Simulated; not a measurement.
Single-point calculation, with input and output: EuCd2Sb2

- system: EuCd2Sb2 (P-3m1, 5 atoms in the cell)
- method: DFT PBEsol, scalar-relativistic, plane waves, PAW, spin-polarised

The structure derives from a Materials Project entry. Figures and captions count atoms from 1; the log counts them from 0 in places.

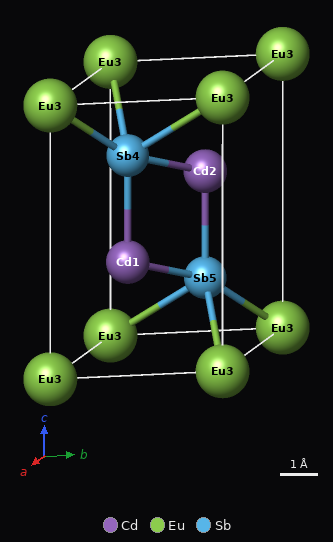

Fig. 1: The structure (ball-and-stick view of the cell of the calculation, seen slightly off an axis; atoms are numbered from 1 in the order of the input). An atom can appear more than once, as a periodic image.

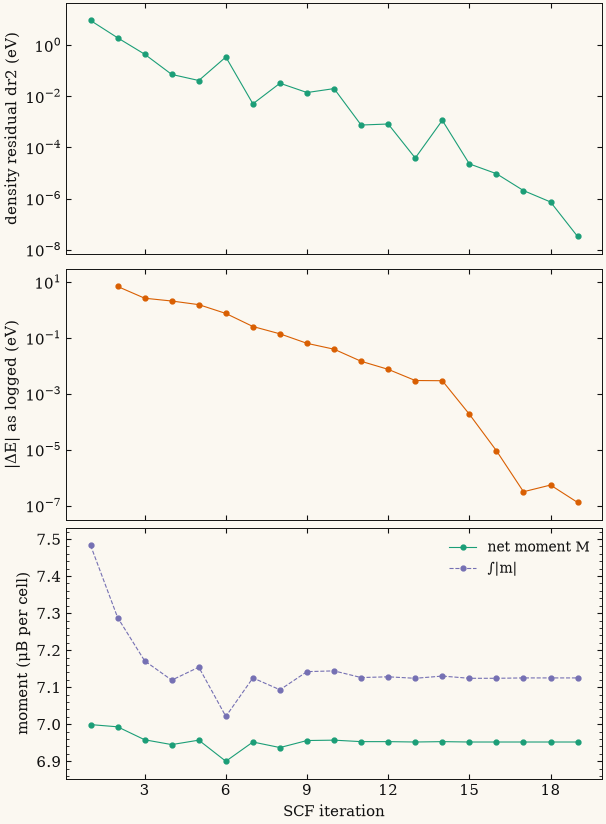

Fig. 2: Convergence of the self-consistent field: density residual dr2, size of the energy change and magnetic moment against the SCF iteration. The residual falls unevenly and jumps up by a factor of two or more 3 times on the way down. The net moment stays at 7.0 μB per cell.

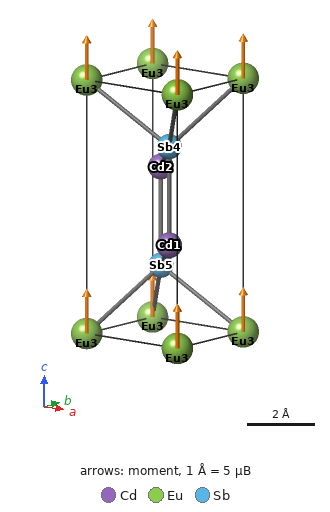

Fig. 3: Magnetic moments of the sites as orange arrows (ball-and-stick view of the cell of the calculation, seen at an oblique angle; atoms are numbered from 1 in the order of the input); small moments hardly show. The run is collinear, so the axis drawn is arbitrary. Site moments: Eu3 (6.85 μB). They are counted near the atoms and needn't add up to the moment of the cell.

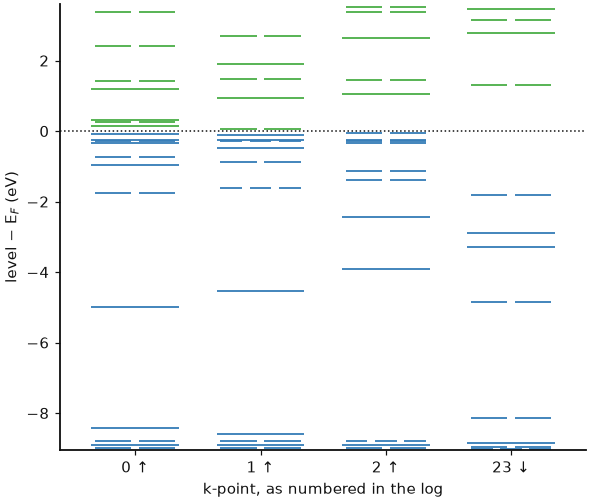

Fig. 4: Kohn–Sham levels near the Fermi level (dotted) at the few k-points that the log prints; levels within 0.02 eV of each other stand side by side. The system is metallic on the full mesh.

The input and output of the run follow.

The input
```yaml
crystal:
  lattice:
    - [4.75968209, 0.0, 0.0]
    - [-2.37984104, 4.1220056, 0.0]
    - [0.0, 0.0, 7.73011452]
  atoms:
    - { symbol: Cd, position: [0.6666666667, 0.3333333333, 0.36530419] }
    - { symbol: Cd, position: [0.3333333333, 0.6666666667, 0.63469581] }
    - { symbol: Eu, position: [0.0, 0.0, 0.0], spin: 7.0 }
    - { symbol: Sb, position: [0.6666666667, 0.3333333333, 0.75441209] }
    - { symbol: Sb, position: [0.3333333333, 0.6666666667, 0.24558791] }
basis:
  ecutwfc: 420
kpoints:
  mp_grid: { grid: [6, 6, 4] }
hamiltonian:
  xc: pbesol
scf:
  occupations: { method: gaussian, width: 0.1 }
  lower_state_search: "off"
output:
  forces: true
  stress: true
  eigenvalues: true
  populations: true
  hubbard: { sites: [{ species: Eu, l: f }] }
magnetization:
  spin_polarized: true
```

Run as:
```bash
dft run input.yaml --threads 8 --pin off --max-ram 14336MiB --backend cpu --events-out ev --progress --plain --runs-dir out
```

Output
```
Eu: projections on atomic orbitals take those of the free atom [Kr 4d10] 4f7 5s2 5p6 5d0 6s2, of charge +0.00 (hamiltonian.pseudopotentials.projection_atoms); the dataset's partial waves leave at most 1.0e-3 of an orbital's norm unspanned inside its sphere
Engine: dft, aarch64-unknown-linux-gnu
Pseudopotentials: kind: paw
Pseudopotential: Cd, paw, valence charge 20, recommended cutoff 420 eV (normal), Cd.paw
Pseudopotential: Eu, paw, valence charge 17, recommended cutoff 420 eV (normal), Eu.paw
Pseudopotential: Sb, paw, valence charge 15, recommended cutoff 420 eV (normal), Sb.paw
Functional definition: PBEsol
  exchange = pbesol_x
  correlation = pbesol_c
Crystal: 5 atoms, lattice volume = 151.660 Å³
Basis set: ecut = 420 eV, 2947 PW (Γ), exchange–correlation on 64×64×108 points (8 copies of the dense FFT grid, shifted against one another)
Bands: 57, of which v1, the nominal top of the filled ones, is band 44 counted from 1 (43 counted from 0)
Symmetry: 12 space group operations
Space group: P-3m1 (ITA 164), of the structure as read, at distance tolerance 5.3e-5 Å
Magnetic group: BNS 164.85 (UNI 1315), of the structure as read, at distance tolerance 5.3e-5 Å
k-points: 24 of 144
Non-local potential: Cd, projectors of the file, l = 0: 3, l = 1: 2, l = 2: 2, l = 3: 1
Non-local potential: Eu, projectors of the file, l = 0: 3, l = 1: 2, l = 2: 2, l = 3: 3
Non-local potential: Sb, projectors of the file, l = 0: 2, l = 1: 2, l = 2: 2, l = 3: 2
PAW form: soft (Blöchl's): semilocal exchange-correlation on the pseudo side does not see the compensation charge
PAW frozen core: Cd, regenerated for the run's functional, and the local potential with it (the file was generated under x = pbe(κ = 0.804, μ = 0.2195149727645171), c = pbe(β = 0.06672455060314922))
PAW frozen core: Eu, regenerated for the run's functional, and the local potential with it (the file was generated under x = pbe(κ = 0.804, μ = 0.2195149727645171), c = pbe(β = 0.06672455060314922))
PAW frozen core: Sb, regenerated for the run's functional, and the local potential with it (the file was generated under x = pbe(κ = 0.804, μ = 0.2195149727645171), c = pbe(β = 0.06672455060314922))
PAW one-centre angular grid: Cd, 590 points (default); XC on 64 Gauss nodes
PAW one-centre angular grid: Eu, 590 points (default); XC on 64 Gauss nodes
PAW one-centre angular grid: Sb, 590 points (default); XC on 64 Gauss nodes
Initial density: superposition of atomic densities (chi_scale 0.1, normalization cell)
Starting moments: Σ|m| = 7 μB on 1 of 5 sites
Initial wavefunctions: pseudopotential atomic-orbital guess
Functional: x = pbesol(κ = 0.804, μ = 0.12345679012345678), c = pbesol(β = 0.046)
SCF iter   1: F=—  HF=-37850.493310 eV  |F-HF|=—  |Δ(HF+E_count)|=         —  Δρ=1.69e-1 (↑1.69e-1 ↓1.19e-1)  dr2=9.29e0  dr2_m=2.85e1  M=6.999 μB ∫|m|=7.483 μB  β_m=1.00  ethr=3.10e-3  ⟨swp⟩=6.7  Hψ=9692  notcnv=0
preconditioner: auto → Resta (q_TF=auto, 2.487 Å⁻¹)  ε∞=6.6  [insulator: Δε(μ)=0.181 eV  Ē_g=8.619 eV  σ=0.100 eV  W_gap=0.56  n_scr=36 (ndim 8)  ℏωp=20.5 eV  f_vac=0.035  D(μ)=0.27/eV (n_scr^D=0)  ε∞_Penn≈6.6]
spin=Collinear: Resta preconditioning applied to the charge; magnetization (m = ρ↑ − ρ↓) channel mixes plain (no charge-response kernel on spin).
SCF iter   2: F=—  HF=-37843.570940 eV  |F-HF|=—  |Δ(HF+E_count)|=    6.92e0  Δρ=3.06e-2 (↑3.06e-2 ↓1.90e-2)  dr2=1.95e0  dr2_m=7.12e-1  M=6.993 μB ∫|m|=7.288 μB  β_m=1.00  ethr=3.10e-3  ⟨swp⟩=3.3  Hψ=6635  notcnv=0  defer=148
preconditioner: auto → Kerker (q_TF=auto, 2.487 Å⁻¹)  [metal: Δε(μ)=0.035 eV  Ē_g=10.175 eV  σ=0.100 eV  W_gap=0.20  n_scr=36 (ndim 8)  ℏωp=21.1 eV  f_vac=0.036  D(μ)=0.36/eV (n_scr^D=0)]
spin=Collinear: Kerker preconditioning applied to the charge; magnetization (m = ρ↑ − ρ↓) channel mixes plain (no charge-response kernel on spin).
SCF iter   3: F=—  HF=-37846.205369 eV  |F-HF|=—  |Δ(HF+E_count)|=    2.63e0  Δρ=6.79e-3 (↑6.79e-3 ↓5.82e-3)  dr2=4.45e-1  dr2_m=5.65e-3  M=6.958 μB ∫|m|=7.171 μB  β_m=1.00  ethr=2.24e-3  ⟨swp⟩=2.9  Hψ=4505  notcnv=0  defer=163
SCF iter   4: F=—  HF=-37848.291648 eV  |F-HF|=—  |Δ(HF+E_count)|=    2.09e0  Δρ=4.41e-3 (↑4.41e-3 ↓3.03e-3)  dr2=7.20e-2  dr2_m=8.37e-3  M=6.945 μB ∫|m|=7.119 μB  β_m=0.30  ethr=5.12e-4  ⟨swp⟩=2.8  Hψ=5370  notcnv=0  defer=266
SCF iter   5: F=—  HF=-37849.845754 eV  |F-HF|=—  |Δ(HF+E_count)|=    1.55e0  Δρ=3.25e-3 (↑2.81e-3 ↓3.25e-3)  dr2=4.17e-2  dr2_m=1.78e-3  M=6.957 μB ∫|m|=7.154 μB  β_m=1.00  ethr=8.27e-5  ⟨swp⟩=2.0  Hψ=4616  notcnv=0  defer=271
SCF iter   6: F=—  HF=-37850.595839 eV  |F-HF|=—  |Δ(HF+E_count)|=   7.50e-1  Δρ=1.48e-2 (↑1.48e-2 ↓1.18e-3)  dr2=3.46e-1  dr2_m=8.50e-2  M=6.900 μB ∫|m|=7.021 μB  β_m=0.30  ethr=4.80e-5  ⟨swp⟩=2.7  Hψ=5778  notcnv=0  defer=293
SCF iter   7: F=—  HF=-37850.851815 eV  |F-HF|=—  |Δ(HF+E_count)|=   2.56e-1  Δρ=1.49e-3 (↑1.49e-3 ↓1.08e-3)  dr2=5.09e-3  dr2_m=1.08e-3  M=6.952 μB ∫|m|=7.125 μB  β_m=1.00  ethr=4.80e-5  ⟨swp⟩=2.8  Hψ=3925  notcnv=0  defer=292
SCF iter   8: F=—  HF=-37850.992312 eV  |F-HF|=—  |Δ(HF+E_count)|=   1.40e-1  Δρ=4.87e-3 (↑4.87e-3 ↓3.00e-4)  dr2=3.26e-2  dr2_m=8.94e-3  M=6.937 μB ∫|m|=7.093 μB  β_m=0.30  ethr=5.85e-6  ⟨swp⟩=2.3  Hψ=4965  notcnv=0  defer=293
SCF iter   9: F=—  HF=-37851.056295 eV  |F-HF|=—  |Δ(HF+E_count)|=   6.40e-2  Δρ=2.70e-3 (↑2.70e-3 ↓4.02e-4)  dr2=1.41e-2  dr2_m=2.24e-3  M=6.956 μB ∫|m|=7.142 μB  β_m=1.00  ethr=5.85e-6  ⟨swp⟩=2.5  Hψ=4593  notcnv=0  defer=294
SCF iter  10: F=—  HF=-37851.095781 eV  |F-HF|=—  |Δ(HF+E_count)|=   3.95e-2  Δρ=3.13e-3 (↑3.13e-3 ↓5.07e-4)  dr2=2.01e-2  dr2_m=2.71e-3  M=6.957 μB ∫|m|=7.144 μB  β_m=1.00  ethr=5.85e-6  ⟨swp⟩=2.0  Hψ=4286  notcnv=0  defer=291
SCF iter  11: F=—  HF=-37851.110378 eV  |F-HF|=—  |Δ(HF+E_count)|=   1.46e-2  Δρ=4.61e-4 (↑4.61e-4 ↓3.14e-4)  dr2=7.55e-4  dr2_m=9.41e-5  M=6.953 μB ∫|m|=7.126 μB  β_m=1.00  ethr=5.85e-6  ⟨swp⟩=2.4  Hψ=4118  notcnv=0  defer=291
SCF iter  12: F=—  HF=-37851.117894 eV  |F-HF|=—  |Δ(HF+E_count)|=   7.52e-3  Δρ=5.54e-4 (↑5.54e-4 ↓1.51e-4)  dr2=8.28e-4  dr2_m=7.33e-5  M=6.953 μB ∫|m|=7.128 μB  β_m=0.30  ethr=8.68e-7  ⟨swp⟩=2.0  Hψ=3857  notcnv=0  defer=290
Mixer restart at iter 12: flushing history
spin-set hold released at iteration 12 (site moments contracting): the magnetisation degrees of freedom join the quasi-Newton model from the next iteration; the mixer history was flushed
SCF iter  13: F=—  HF=-37851.120892 eV  |F-HF|=—  |Δ(HF+E_count)|=   3.00e-3  Δρ=2.74e-4 (↑2.74e-4 ↓1.45e-4)  dr2=3.86e-5  dr2_m=5.62e-5  M=6.952 μB ∫|m|=7.124 μB  β_m=0.46  ethr=8.68e-7  ⟨swp⟩=2.0  Hψ=3711  notcnv=0  defer=290
SCF iter  14: F=—  HF=-37851.123847 eV  |F-HF|=—  |Δ(HF+E_count)|=   2.95e-3  Δρ=7.42e-4 (↑7.42e-4 ↓1.21e-4)  dr2=1.15e-3  dr2_m=1.46e-4  M=6.953 μB ∫|m|=7.130 μB  β_m=0.41  ethr=4.44e-8  ⟨swp⟩=3.0  Hψ=4891  notcnv=0  defer=290
SCF iter  15: F=—  HF=-37851.124035 eV  |F-HF|=—  |Δ(HF+E_count)|=   1.87e-4  Δρ=1.96e-4 (↑1.96e-4 ↓7.33e-5)  dr2=2.28e-5  dr2_m=2.43e-5  M=6.952 μB ∫|m|=7.124 μB  β_m=0.71  ethr=4.44e-8  ⟨swp⟩=2.5  Hψ=4415  notcnv=0  defer=289
SCF iter  16: F=—  HF=-37851.124044 eV  |F-HF|=—  |Δ(HF+E_count)|=   9.27e-6  Δρ=8.39e-5 (↑8.39e-5 ↓1.55e-5)  dr2=9.43e-6  dr2_m=2.93e-6  M=6.952 μB ∫|m|=7.124 μB  β_m=0.85  ethr=2.62e-8  ⟨swp⟩=2.0  Hψ=3858  notcnv=0  defer=289
SCF iter  17: F=—  HF=-37851.124044 eV  |F-HF|=—  |Δ(HF+E_count)|=   3.16e-7  Δρ=2.05e-5 (↑2.05e-5 ↓7.08e-6)  dr2=2.06e-6  dr2_m=1.50e-7  M=6.952 μB ∫|m|=7.125 μB  β_m=0.93  ethr=1.08e-8  ⟨swp⟩=2.0  Hψ=3144  notcnv=0  defer=289
SCF iter  18: F=—  HF=-37851.124045 eV  |F-HF|=—  |Δ(HF+E_count)|=   5.48e-7  Δρ=1.02e-5 (↑1.02e-5 ↓3.84e-6)  dr2=7.37e-7  dr2_m=2.62e-8  M=6.952 μB ∫|m|=7.125 μB  β_m=0.84  ethr=2.37e-9  ⟨swp⟩=2.0  Hψ=2937  notcnv=0  defer=289
SCF iter  19: F=-37851.124045 eV  HF=-37851.124045 eV  |F-HF|=7.29e-9  |Δ(HF+E_count)|=   1.31e-7  Δρ=3.54e-6 (↑3.54e-6 ↓1.20e-6)  dr2=3.30e-8  dr2_m=3.57e-9  M=6.952 μB ∫|m|=7.125 μB  ethr=1.15e-10  ⟨swp⟩=11.8  Hψ=14589  notcnv=0
SCF 1 converged in 19 iterations: F = -37851.124045 eV  dr2 = 3.30e-8
  greatest PAW one-centre occupation: 1.000 electrons in one spin orbital (limit 2), on the Cd atom at site 1 (counted from 0), in its partial waves of l = 0
SCF converged after 19 iterations
Magnetization: 6.9517 μB (46.9758 up, 40.0242 down)
Absolute magnetization: 7.1288 μB (∫|ρ↑−ρ↓|, with the PAW one-centre terms)
Spin contamination: 0.0295 ħ² per cell (⟨S²⟩ above its minimum at these occupations)
Per-site moments (μB) at R_I (Å): [(-0.002036968558356001, 1.1961026094958358), (-0.0020369685583559597, 1.1961026094958358), (6.853791893615245, 1.3777458722641174), (-0.024268657528560306, 1.1961026094958358), (-0.024268657528560195, 1.1961026094958358)]
Free energy (F): -37851.124045 eV
Harris-Foulkes:  -37851.124045 eV  (|F-HF|=7.29e-9)
Internal energy: -37851.119238 eV  (E = F + TS)
E sigma→0 (E₀):  -37851.121642 eV
Entropy (-TS):   -0.004806 eV (-0.961 meV/atom)
Fermi energy:    10.360282 eV
--- Per-component energies (eV) ---
  E_band       = -1302.499974
  E_kinetic    = 1775.230898
  E_local      = -12772.028740  (includes V_loc(G=0)·N_el)
  E_nonlocal   = 1280.176607
  E_hartree    = 5773.745445
  E_xc         = -800.985077
  E_vxc        = -836.722670  (∫ρ·V_xc dr)
  E_paw        = -23317.351279  (= ΣΔE_a)
  E_vpaw       = -2296.654004  (= ΣTr[D̂ρ^β])
  E_aug_tail   = 0.000020  (compensation charges beyond the density's cutoff)
  E_ewald      = -9791.841576
  E_core_change = 1.934465  (= ΣΔE_core)
  E_smearing   = -0.004806  (= −TS)
  E_closure    = -0.000000  (closes the sum)
  Σ components = -37851.124045   (vs F -37851.124045, Δ=0.00e0)
--- Forces (eV/Å), atoms counted from 1 ---
  atom   1  Cd    -0.00000000     0.00000000     0.00182440
  atom   2  Cd     0.00000000    -0.00000000    -0.00182440
  atom   3  Eu     0.00000000     0.00000000     0.00000000
  atom   4  Sb    -0.00000000     0.00000000    -0.00849754
  atom   5  Sb     0.00000000    -0.00000000     0.00849754
  max |Σ_I F_I| component: 9.25e-18 eV/Å
--- Stress (GPa, compression-positive) ---
       -2.198813      -0.000000      -0.000000
       -0.000000      -2.198813       0.000000
       -0.000000       0.000000      -2.900777
  P = ⅓ Tr σ = -2.4328 GPa (-24.328 kbar)
--- Band table (eV; the first three rows and the last of 48) ---
  k-point 0 ↑: bands = ["-92.6308", "-92.6306", "-53.7210", "-53.7210", "-53.7191", "-53.7191", "-53.7144", "-53.7122", "-31.1419", "-18.3402", "-18.3402", "-18.3396", "-18.3396", "-18.3199", "-18.3199", "-18.3181", "-18.3181", "-18.3172", "-18.3172", "-9.9785", "-9.9065", "-9.9065", "-0.1592", "0.2566", "1.1545", "1.1545", "1.1747", "1.1747", "1.3652", "1.3652", "1.4503", "1.5641", "1.5641", "1.9432", "5.3757", "8.6153", "8.6153", "9.3906", "9.6228", "9.6228", "10.0171", "10.0743", "10.0743", "10.1176", "10.2679", "10.5023", "10.6073", "10.6073", "10.6677", "11.5662", "11.7943", "11.7943", "12.7842", "12.7842", "13.7501", "13.7501", "14.8197"]
  k-point 1 ↑: bands = ["-92.6308", "-92.6306", "-53.7210", "-53.7210", "-53.7191", "-53.7191", "-53.7144", "-53.7122", "-31.1419", "-18.3403", "-18.3403", "-18.3395", "-18.3395", "-18.3200", "-18.3198", "-18.3180", "-18.3180", "-18.3172", "-18.3172", "-9.9786", "-9.9065", "-9.9065", "-0.0796", "0.2320", "1.1526", "1.1526", "1.1762", "1.1762", "1.3670", "1.3670", "1.4519", "1.5624", "1.5624", "1.7538", "5.8235", "8.7362", "8.7362", "8.7489", "9.4877", "9.4877", "9.8783", "10.0749", "10.0749", "10.0917", "10.1176", "10.2579", "10.4255", "10.4255", "11.2887", "11.8455", "11.8455", "12.2739", "13.0600", "13.0600", "13.9984", "13.9984", "14.0239"]
  k-point 2 ↑: bands = ["-92.6308", "-92.6306", "-53.7210", "-53.7210", "-53.7191", "-53.7191", "-53.7145", "-53.7122", "-31.1419", "-18.3404", "-18.3404", "-18.3394", "-18.3394", "-18.3200", "-18.3198", "-18.3179", "-18.3179", "-18.3174", "-18.3174", "-9.9788", "-9.9065", "-9.9065", "0.0428", "0.1706", "1.1507", "1.1507", "1.1777", "1.1777", "1.3687", "1.3687", "1.4621", "1.5606", "1.5606", "1.5668", "6.4577", "7.9329", "8.9658", "8.9658", "9.2264", "9.2264", "10.0108", "10.0161", "10.0752", "10.0752", "10.1168", "10.1176", "10.3106", "10.3106", "11.4137", "11.8161", "11.8161", "13.0071", "13.7463", "13.7463", "13.8809", "13.8809", "14.2325"]
  k-point 23 ↓: bands = ["-92.6312", "-92.6312", "-53.7221", "-53.7211", "-53.7211", "-53.7196", "-53.7127", "-53.7127", "-28.0623", "-18.3453", "-18.3450", "-18.3450", "-18.3441", "-18.3254", "-18.3254", "-18.3235", "-18.3235", "-18.3235", "-18.3234", "-7.6722", "-7.6722", "-7.6686", "0.2923", "0.2923", "1.2139", "1.2725", "1.3270", "1.3270", "1.3444", "1.3950", "1.3950", "1.5096", "2.2266", "2.2266", "5.5128", "5.5128", "7.0793", "7.4744", "8.5458", "8.5458", "11.6594", "11.6594", "13.1294", "13.5122", "13.5122", "13.8243", "14.4963", "14.4963", "14.7462", "14.7825", "14.7825", "14.7830", "14.8967", "15.0667", "15.0667", "15.2226", "16.3143"]
--- Löwdin populations: 5 sites ---
  site symbol       q [e]    m [muB]
     0     Cd     18.8824     0.0035
     1     Cd     18.8824     0.0035
     2     Eu     17.0150     7.0435
     3     Sb     15.8759    -0.0538
     4     Sb     15.8759    -0.0538
  spilling = 0.005383 (of n_electrons = 87.000000)
--- Occupation matrices: 1 shell (Löwdin-built; ε = 2.00e-2, provisional) ---
  Eu2 f_4F: site group D3d (-3m)
  Eu2 f_4F up     Tr n = 6.8940  λ = 0.970 0.970 0.978 0.993 0.993 0.994 0.995  [7× z3 0.14 Eu(0.57)]
  Eu2 f_4F dn     Tr n = 0.0252  λ = 0.001 0.002 0.003 0.003 0.005 0.006 0.006  [7× z3 0.14 Eu(0.57)]
  Tr n, λ and their labels are of the run-group-symmetrised matrices; stabiliser: 12 of 24 elements of G0×{1,Θ} (closed), max defect 4.0e-15 at τ = 4.2e-3
```

File populations.tsv
```
# site	symbol	l	j	q_up	q_dn
# orbitals = lowdin
# n_electrons = 87.000000
# spilling = 0.005383
# projection_atom_Eu: [Kr 4d10] 4f7 5s2 5p6 5d0 6s2
0	Cd	0_4S	-	0.996855	0.996799
0	Cd	0_5S	-	0.461305	0.457388
0	Cd	1_4P	-	2.998979	2.998996
0	Cd	2_4D	-	4.985801	4.986290
1	Cd	0_4S	-	0.996855	0.996799
1	Cd	0_5S	-	0.461305	0.457388
1	Cd	1_4P	-	2.998979	2.998996
1	Cd	2_4D	-	4.985801	4.986290
2	Eu	0_5S	-	0.988079	0.991007
2	Eu	0_6S	-	0.246605	0.218508
2	Eu	1_5P	-	2.995038	2.991509
2	Eu	2_5D	-	0.905533	0.759496
2	Eu	3_4F	-	6.893984	0.025229
3	Sb	0_5S	-	0.836896	0.839366
3	Sb	1_5P	-	2.076142	2.127678
3	Sb	2_4D	-	4.998011	4.997828
4	Sb	0_5S	-	0.836896	0.839366
4	Sb	1_5P	-	2.076142	2.127678
4	Sb	2_4D	-	4.998011	4.997828
```

Key numbers

| quantity | value |
| --- | --- |
| outcome | converged |
| space group (tolerance 0.01 Å) | P-3m1 (164) |
| electrons treated | 87 |
| free energy | −37851.1240 eV |
| Fermi energy | 10.360 eV |
| gap on the k-point mesh | none (metallic) |
| net moment of the cell | 6.95 μB |
| integrated absolute moment | 7.13 μB |
| pressure | −2.43 GPa |
| largest force (length of the vector) | 0.008 eV/Å |
| hardware | 8 threads of Arm Neoverse V1, 24 GiB of memory available, shared host |
| wall time | 9.1 s (CPU time 62 s) |
| peak memory | 0.87 GiB |

Remarks

The electronic state found may not be the lowest one.
